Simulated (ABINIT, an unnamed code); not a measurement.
# Dysprosium (P6_3/mmc): electron-phonon coupling, part 3 of 6

Aim: phonons of metallic Dysprosium (P6_3/mmc) and how strongly they couple to the electrons.

ABINIT 10.8.3; DFT PBEsol, scalar-relativistic, plane waves, PseudoDojo norm-conserving, 4f in core pseudopotentials (the lanthanide files made for PBE).

So far. Step 4 (Ground state): The cell stands at -1.7 GPa: the relaxation ran with a smoothed and higher cutoff, and the difference is a stress of the finite basis. Step 5 (Linear response at Γ): The acoustic modes at Γ come out as far as 1.1 cm⁻¹ from zero, where they should vanish, a small numerical error. The relaxed cell has a = 3.531, c = 5.546 Å (conventional setting).

## 7. Dispersion

anaddb transforms the dynamical matrices to force constants and back along the path; points of the mesh come back as solved, but for the sum rule and, in polar crystals, the LO-TO term at Γ; the rest is interpolation.

Input file anaddb.abi:

```
ddb_filepath "all_DDB"
output_file "anaddb.abo"
outdata_prefix "anaddb"
ifcflag 1
ngqpt 3 3 2
nqshft 1
q1shft 0.0 0.0 0.0
asr 1
chneut 0
dipdip 0
dipquad 0
quadquad 0
enunit 0
eivec 0
nph1l 93
qph1l 
    0.0 0.0 0.0 1.0
    0.05 0.0 0.0 1.0
    0.1 0.0 0.0 1.0
    0.15 0.0 0.0 1.0
    0.2 0.0 0.0 1.0
    0.25 0.0 0.0 1.0
    0.3 0.0 0.0 1.0
    0.35 0.0 0.0 1.0
    0.4 0.0 0.0 1.0
    0.45 0.0 0.0 1.0
    0.5 0.0 0.0 1.0
    0.48333333 0.03333333 0.0 1.0
    0.46666667 0.06666667 0.0 1.0
    0.45 0.1 0.0 1.0
    0.43333333 0.13333333 0.0 1.0
    0.41666667 0.16666667 0.0 1.0
    0.4 0.2 0.0 1.0
    0.38333333 0.23333333 0.0 1.0
    0.36666667 0.26666667 0.0 1.0
    0.35 0.3 0.0 1.0
    0.33333333 0.33333333 0.0 1.0
    0.3 0.3 0.0 1.0
    0.26666667 0.26666667 0.0 1.0
    0.23333333 0.23333333 0.0 1.0
    0.2 0.2 0.0 1.0
    0.16666667 0.16666667 0.0 1.0
    0.13333333 0.13333333 0.0 1.0
    0.1 0.1 0.0 1.0
    0.06666667 0.06666667 0.0 1.0
    0.03333333 0.03333333 0.0 1.0
    0.0 0.0 0.0 1.0
    0.0 0.0 0.05 1.0
    0.0 0.0 0.1 1.0
    0.0 0.0 0.15 1.0
    0.0 0.0 0.2 1.0
    0.0 0.0 0.25 1.0
    0.0 0.0 0.3 1.0
    0.0 0.0 0.35 1.0
    0.0 0.0 0.4 1.0
    0.0 0.0 0.45 1.0
    0.0 0.0 0.5 1.0
    0.05 0.0 0.5 1.0
    0.1 0.0 0.5 1.0
    0.15 0.0 0.5 1.0
    0.2 0.0 0.5 1.0
    0.25 0.0 0.5 1.0
    0.3 0.0 0.5 1.0
    0.35 0.0 0.5 1.0
    0.4 0.0 0.5 1.0
    0.45 0.0 0.5 1.0
    0.5 0.0 0.5 1.0
    0.48333333 0.03333333 0.5 1.0
    0.46666667 0.06666667 0.5 1.0
    0.45 0.1 0.5 1.0
    0.43333333 0.13333333 0.5 1.0
    0.41666667 0.16666667 0.5 1.0
    0.4 0.2 0.5 1.0
    0.38333333 0.23333333 0.5 1.0
    0.36666667 0.26666667 0.5 1.0
    0.35 0.3 0.5 1.0
    0.33333333 0.33333333 0.5 1.0
    0.3 0.3 0.5 1.0
    0.26666667 0.26666667 0.5 1.0
    0.23333333 0.23333333 0.5 1.0
    0.2 0.2 0.5 1.0
    0.16666667 0.16666667 0.5 1.0
    0.13333333 0.13333333 0.5 1.0
    0.1 0.1 0.5 1.0
    0.06666667 0.06666667 0.5 1.0
    0.03333333 0.03333333 0.5 1.0
    0.0 0.0 0.5 1.0
    0.5 0.0 0.5 1.0
    0.5 0.0 0.45 1.0
    0.5 0.0 0.4 1.0
    0.5 0.0 0.35 1.0
    0.5 0.0 0.3 1.0
    0.5 0.0 0.25 1.0
    0.5 0.0 0.2 1.0
    0.5 0.0 0.15 1.0
    0.5 0.0 0.1 1.0
    0.5 0.0 0.05 1.0
    0.5 0.0 0.0 1.0
    0.33333333 0.33333333 0.5 1.0
    0.33333333 0.33333333 0.45 1.0
    0.33333333 0.33333333 0.4 1.0
    0.33333333 0.33333333 0.35 1.0
    0.33333333 0.33333333 0.3 1.0
    0.33333333 0.33333333 0.25 1.0
    0.33333333 0.33333333 0.2 1.0
    0.33333333 0.33333333 0.15 1.0
    0.33333333 0.33333333 0.1 1.0
    0.33333333 0.33333333 0.05 1.0
    0.33333333 0.33333333 0.0 1.0
```

Input file mrgddb.in:

```
all_DDB
merged
6
dfpt_gammao_DDB
dfpt_qo_DS1_DDB
dfpt_qo_DS2_DDB
dfpt_qo_DS3_DDB
dfpt_qo_DS4_DDB
dfpt_qo_DS5_DDB
```

The run is started by

```bash
> mrgddb < mrgddb.in > mrgddb.log
> OMP_NUM_THREADS=1 anaddb anaddb.abi > anaddb.log
```

Numbers of over 12 decimals in the logs are rounded to 6 here.

anaddb.abo, the main output file:

```text
[banners, grids, parts of the stress and lines that vanish by symmetry left out]
-outvars_anaddb: echo values of input variables ----------------------

 Flags :
[...]
Phonon wavevector (reduced coordinates) :  0.00000  0.00000  0.00000
 Phonon energies in Hartree :
[...]
Phonon frequencies in cm-1    :
-  0.000000E+00  0.000000E+00  0.000000E+00  6.227831E+01  6.227831E+01
-  1.085222E+02
[...]
Phonon wavevector (reduced coordinates) :  0.05000  0.00000  0.00000
 Phonon energies in Hartree :
[...]
Phonon frequencies in cm-1    :
-  1.025196E+01  1.045107E+01  1.576860E+01  6.337904E+01  6.381993E+01
-  1.086145E+02
[...]
Phonon wavevector (reduced coordinates) :  0.10000  0.00000  0.00000
 Phonon energies in Hartree :
[...]
Phonon frequencies in cm-1    :
-  1.998032E+01  2.046107E+01  3.109111E+01  6.644278E+01  6.801593E+01
-  1.088131E+02
[...]
Phonon wavevector (reduced coordinates) :  0.15000  0.00000  0.00000
 Phonon energies in Hartree :
[...]
Phonon frequencies in cm-1    :
-  2.873786E+01  2.963873E+01  4.554277E+01  7.086888E+01  7.386090E+01
-  1.089171E+02
[...]
Phonon wavevector (reduced coordinates) :  0.20000  0.00000  0.00000
 Phonon energies in Hartree :
[...]
Phonon frequencies in cm-1    :
-  3.621101E+01  3.768582E+01  5.874191E+01  7.593136E+01  8.027784E+01
-  1.086887E+02
[...]
Phonon wavevector (reduced coordinates) :  0.25000  0.00000  0.00000
 Phonon energies in Hartree :
[...]
Phonon frequencies in cm-1    :
-  4.224453E+01  4.442582E+01  7.037015E+01  8.097208E+01  8.641674E+01
-  1.079553E+02
  Phonon wavevector (reduced coordinates) :  0.30000  0.00000  0.00000
 Phonon energies in Hartree :
[...]
Phonon frequencies in cm-1    :
-  4.683323E+01  4.980862E+01  8.018744E+01  8.549499E+01  9.171614E+01
-  1.066909E+02
  Phonon wavevector (reduced coordinates) :  0.35000  0.00000  0.00000
 Phonon energies in Hartree :
[...]
Phonon frequencies in cm-1    :
-  5.009043E+01  5.388312E+01  8.803949E+01  8.918306E+01  9.585337E+01
-  1.050574E+02
  Phonon wavevector (reduced coordinates) :  0.40000  0.00000  0.00000
 Phonon energies in Hartree :
[...]
Phonon frequencies in cm-1    :
-  5.220129E+01  5.673941E+01  9.186984E+01  9.385760E+01  9.866250E+01
-  1.033922E+02
  Phonon wavevector (reduced coordinates) :  0.45000  0.00000  0.00000
 Phonon energies in Hartree :
[...]
Phonon frequencies in cm-1    :
-  5.336501E+01  5.844403E+01  9.349036E+01  9.764155E+01  1.000612E+02
-  1.021310E+02
  Phonon wavevector (reduced coordinates) :  0.50000  0.00000  0.00000
 Phonon energies in Hartree :
[...]
Phonon frequencies in cm-1    :
-  5.373392E+01  5.901346E+01  9.403059E+01  9.919685E+01  1.002324E+02
-  1.016584E+02
  Phonon wavevector (reduced coordinates) :  0.48333  0.03333  0.00000
 Phonon energies in Hartree :
[...]
Phonon frequencies in cm-1    :
-  5.424934E+01  5.921178E+01  9.351224E+01  9.911258E+01  1.005552E+02
-  1.013476E+02
  Phonon wavevector (reduced coordinates) :  0.46667  0.06667  0.00000
 Phonon energies in Hartree :
[...]
Phonon frequencies in cm-1    :
-  5.573900E+01  5.980837E+01  9.220651E+01  9.886475E+01  1.004257E+02
-  1.012884E+02
  Phonon wavevector (reduced coordinates) :  0.45000  0.10000  0.00000
 Phonon energies in Hartree :
[...]
Phonon frequencies in cm-1    :
-  5.804823E+01  6.080685E+01  9.047379E+01  9.846822E+01  9.892326E+01
-  1.021121E+02
[...]
Phonon wavevector (reduced coordinates) :  0.10000  0.00000  0.50000
 Phonon energies in Hartree :
[...]
Phonon frequencies in cm-1    :
-  5.031022E+01  5.031022E+01  5.277766E+01  5.277766E+01  8.418477E+01
-  8.418477E+01
  Phonon wavevector (reduced coordinates) :  0.15000  0.00000  0.50000
 Phonon energies in Hartree :
[...]
Phonon frequencies in cm-1    :
-  5.459330E+01  5.459330E+01  5.831951E+01  5.831951E+01  8.571398E+01
-  8.571398E+01
  Phonon wavevector (reduced coordinates) :  0.20000  0.00000  0.50000
 Phonon energies in Hartree :
[...]
Phonon frequencies in cm-1    :
-  5.922944E+01  5.922944E+01  6.253230E+01  6.253230E+01  8.902267E+01
-  8.902267E+01
  Phonon wavevector (reduced coordinates) :  0.25000  0.00000  0.50000
 Phonon energies in Hartree :
[...]
Phonon frequencies in cm-1    :
-  6.358424E+01  6.358424E+01  6.467054E+01  6.467054E+01  9.400832E+01
-  9.400832E+01
  Phonon wavevector (reduced coordinates) :  0.30000  0.00000  0.50000
 Phonon energies in Hartree :
[...]
Phonon frequencies in cm-1    :
-  6.536784E+01  6.536784E+01  6.726869E+01  6.726869E+01  9.954700E+01
-  9.954700E+01
  Phonon wavevector (reduced coordinates) :  0.35000  0.00000  0.50000
 Phonon energies in Hartree :
[...]
Phonon frequencies in cm-1    :
-  6.542212E+01  6.542212E+01  7.010552E+01  7.010552E+01  1.045596E+02
-  1.045596E+02
[...]
Phonon wavevector (reduced coordinates) :  0.33333  0.33333  0.05000
 Phonon energies in Hartree :
[...]
Phonon frequencies in cm-1    :
-  7.347289E+01  7.347289E+01  8.238374E+01  8.238374E+01  9.498233E+01
-  1.049301E+02
  Phonon wavevector (reduced coordinates) :  0.33333  0.33333  0.00000
 Phonon energies in Hartree :
[...]
Phonon frequencies in cm-1    :
-  7.789465E+01  7.789465E+01  7.811004E+01  7.811004E+01  9.495189E+01
-  1.050206E+02
-
```

Read from the output:

- lowest frequency on the path: 0 cm⁻¹

Anaddb. The phonon branches at the labelled points (cm⁻¹):

```
    point  branch 1  branch 2  branch 3  branch 4  branch 5  branch 6
        Γ         0         0         0        62        62       108
        M        54        59        94        99       100       102
        K        78        78        78        78        95       105
        Γ         0         0         0        62        62       108
        A        46        46        46        46        84        84
        L        65        65        74        74       112       112
        H        44        44        99        99       104       104
        A        46        46        46        46        84        84
jump to L        65        65        74        74       112       112
        M        54        59        94        99       100       102
jump to H        44        44        99        99       104       104
        K        78        78        78        78        95       105
```

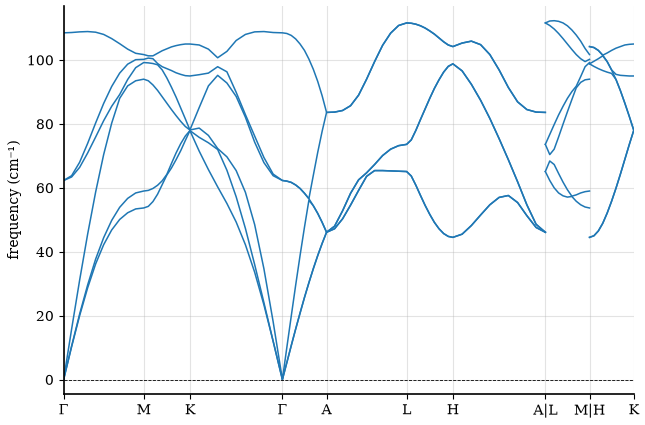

Phonon branches along the path.

All branches are real along the path.

## 8. Density of states

Sums over the zone need many more wavevectors than were solved, so the interpolation is sampled on a dense mesh.

Input file anaddb.abi:

```
ddb_filepath "all_DDB"
output_file "anaddb.abo"
outdata_prefix "anaddb"
ifcflag 1
ngqpt 3 3 2
nqshft 1
q1shft 0.0 0.0 0.0
asr 1
chneut 0
dipdip 0
dipquad 0
quadquad 0
prtdos 2
ng2qpt 15 15 8
dosdeltae 4.5563e-06
ntemper 11
temperinc 100.0
tempermin 0.0
```

The run is started by

```bash
> OMP_NUM_THREADS=1 anaddb anaddb.abi > anaddb.log
```

anaddb.abo, the main output file:

```text
-outvars_anaddb: echo values of input variables ----------------------

 Flags :
     ifcflag         1
 Miscellaneous information :
         asr         1
      chneut         0
 Interatomic Force Constants Inputs :
      dipdip         0
     dipquad         0
    quadquad         0
      ifcana         0
      ifcout         0
 Description of grid 1 :
        brav         1
       ngqpt         3         3         2
      nqshft         1
      q1shft
                     0.00000000E+00  0.00000000E+00  0.00000000E+00
 Phonon DOS information :
   dosdeltae  4.55630000E-06
    dossmear  4.55633525E-06
 Description of grid 2 (Fourier interp. or BZ sampling):
      ng2qpt        15        15         8
      ngrids         4
      q2shft         0.00000000E+00  0.00000000E+00  0.00000000E+00

================================================================================

 read the DDB information and perform some checks

  ==== Info on the Cryst% object ====
 Real(R)+Recip(G) space primitive vectors, cartesian coordinates (Bohr,Bohr^-1):
 R(1)=  6.6734701  0.0000000  0.0000000  G(1)=  0.1498471  0.0865143  0.0000000
 R(2)= -3.3367351  5.7793947  0.0000000  G(2)=  0.0000000  0.1730285  0.0000000
 R(3)=  0.0000000  0.0000000 10.4797455  G(3)=  0.0000000  0.0000000  0.0954222
 Unit cell volume ucvol=  4.0418930E+02 bohr^3
 Angles (23,13,12)=  9.00000000E+01  9.00000000E+01  1.20000000E+02 degrees
 Time-reversal symmetry is present
 Reduced atomic positions [iatom, xred, symbol]:
    1)    0.3333333  0.6666667  0.2500000  Dy
    2)    0.6666667  0.3333333  0.7500000  Dy

 DDB file with 6 blocks has been read.

================================================================================

 Calculation of the interatomic forces

       Homogeneous q point set in the B.Z.
 Grid q points  :       18
  1)   0.00000000E+00  0.00000000E+00  0.00000000E+00
  2)   3.33333333E-01  0.00000000E+00  0.00000000E+00
  3)  -3.33333333E-01  0.00000000E+00  0.00000000E+00
  4)   0.00000000E+00  3.33333333E-01  0.00000000E+00
  5)   3.33333333E-01  3.33333333E-01  0.00000000E+00
  6)  -3.33333333E-01  3.33333333E-01  0.00000000E+00
  7)   0.00000000E+00 -3.33333333E-01  0.00000000E+00
  8)   3.33333333E-01 -3.33333333E-01  0.00000000E+00
  9)  -3.33333333E-01 -3.33333333E-01  0.00000000E+00
 10)   0.00000000E+00  0.00000000E+00  5.00000000E-01
 11)   3.33333333E-01  0.00000000E+00  5.00000000E-01
 12)  -3.33333333E-01  0.00000000E+00  5.00000000E-01
 13)   0.00000000E+00  3.33333333E-01  5.00000000E-01
 14)   3.33333333E-01  3.33333333E-01  5.00000000E-01
 15)  -3.33333333E-01  3.33333333E-01  5.00000000E-01
 16)   0.00000000E+00 -3.33333333E-01  5.00000000E-01
 17)   3.33333333E-01 -3.33333333E-01  5.00000000E-01
 18)  -3.33333333E-01 -3.33333333E-01  5.00000000E-01

 The interatomic forces have been obtained

================================================================================

 Calculation of phonon density of states

 Average speed of sound partial sums:     0.9351627126E-03 (at units)
-                                   =           2.0458 [km/s]

 Debye frequency from partial sums:     0.4929950613E-03 (Ha)
-                                 =     0.3243751678E+01 (THz)
-Debye temperature from partial sums:     0.1556755277E+03 (K)

 Average speed of sound:     0.9907680143E-03 (at units)
-                      =           2.1675 [km/s]

 Debye frequency from DOS:     0.5223088254E-03 (Ha)
-                        =     0.3436626980E+01 (THz)
-Debye temperature from DOS:     0.1649320823E+03 (K)

-
```

Numbers from this step:

```
share of modes beyond 3i cm⁻¹ on the dense interpolated mesh : 0
zero-point energy per atom                                   : 14.4 meV
heat capacity at 300 K                                       : 24.64 J/(mol atoms K)
vibrational entropy at 300 K                                 : 50.91 J/(mol atoms K)
```

The phonon density of states has structure finer than the step of the table below, so its rows give means over 10 cm⁻¹, whole bins alone (the curve runs from -30 to 139 cm⁻¹). Peaks (cm⁻¹: height): 54.0: 0.109, 81.0: 0.0952, 106.0: 0.188.

Tetrahedra. Table of phonon density of states by wavenumber; means over each step:

```
wavenumber (cm⁻¹)  phonon density of states (1/cm⁻¹/cell)
                0                                  1.7e-5
               10                                  4.8e-4
               20                                 0.00271
               30                                 0.00754
               40                                  0.0184
               50                                  0.0869
               60                                  0.0842
               70                                  0.0662
               80                                  0.0838
               90                                  0.0843
              100                                  0.0991
              110                                  0.0642
              120                                       0
```

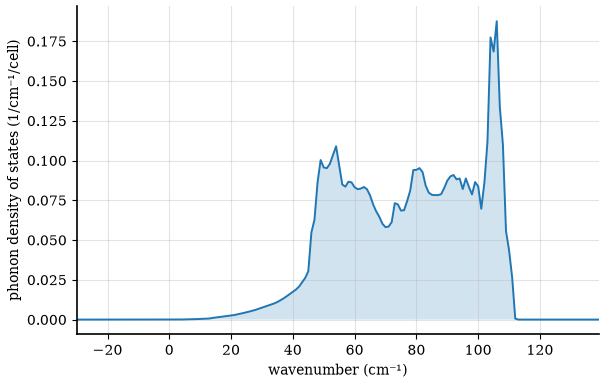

Phonon density of states against wavenumber.

Harmonic thermodynamic functions per atom, summed over the density of states scaled to three modes an atom; melting is ignored. Thermodynamic functions:

```
T (K)  F_vib (meV/atom)  S (J/mol-atom/K)  C_V (J/mol-atom/K)
    0              14.4                 0                   0
   50             12.52             10.84               16.68
  100              3.07             24.69               22.38
  200            -31.83             40.99               24.26
  300            -79.78             50.91               24.64
  400            -136.4             58.02               24.77
  500            -199.5             63.55               24.83
  600            -267.8             68.08               24.87
  700            -340.4             71.92               24.89
  800            -416.7             75.24                24.9
  900            -496.2             78.18               24.91
 1000            -578.6              80.8               24.92
```

At 300 K the heat capacity has reached 99 % of the Dulong-Petit value.

## 9. Levels on a dense mesh

The coupling is a sum over pairs of states at the Fermi level and needs a much denser mesh than the density does.

Input file nscf.abi:

```
# bands on a dense mesh
iscf -2
getden_filepath "gso_DEN"
tolwfr 1.0d-16
nbdbuf 2
prtwf 1

# basis, mesh and filling
ecut 19.0
ixc -116133
ngkpt 18 18 12
nshiftk 1
shiftk 0.0 0.0 0.0
istwfk *1
occopt 7
tsmear 0.01
nband 18
nstep 100
diemac 1000000.0
prtebands 0
prtgsr 0

# cell and atoms
acell 6.673470139 6.673470139 10.47974551
rprim 
    1.0 0.0 0.0
    -0.5 0.8660254038 0.0
    0.0 0.0 1.0
ntypat 1
znucl 66
natom 2
typat 1 1
xred 
    1/3 2/3 0.25
    2/3 1/3 0.75
pp_dirpath "./pseudo"
pseudos "Dy.upf"
```

The run is started by

```bash
> OMP_NUM_THREADS=1 mpirun -n 4 abinit nscf.abi > nscf.log
```

nscf.abo, the main output file:

```text
[banners, grids, parts of the stress and lines that vanish by symmetry left out]
- input  file    -> nscf.abi
- output file    -> nscf.abo
- root for input  files -> nscfi
[...]
Symmetries : space group P6_3/m m c (#194); Bravais hP (primitive hexag.)
[...]
mpw =        1640          nfft =       40500          nkpt =         259
[...]
== DATASET  1 ==================================================================
[...]
cutoff_energies: {ecut:  19.0, pawecutdg:  -1.0, }
[...]
-outvars: echo values of variables after computation
            acell      6.6734701390E+00  6.6734701390E+00  1.0479745510E+01 Bohr
================================================================================
```

[end of part 3 of 6]

[Host names and launcher messages were left out of these logs when they were recorded.]

[Logs are printed without paths, hosts, clocks, repeated set-up lines and the standing remarks that a program may print on its own settings, such as how far it seeks lower states.]

[Hosts, paths, dates, database ids (printed as entryN), source tags and the programs' standing remarks are cut or masked in the printed files.]
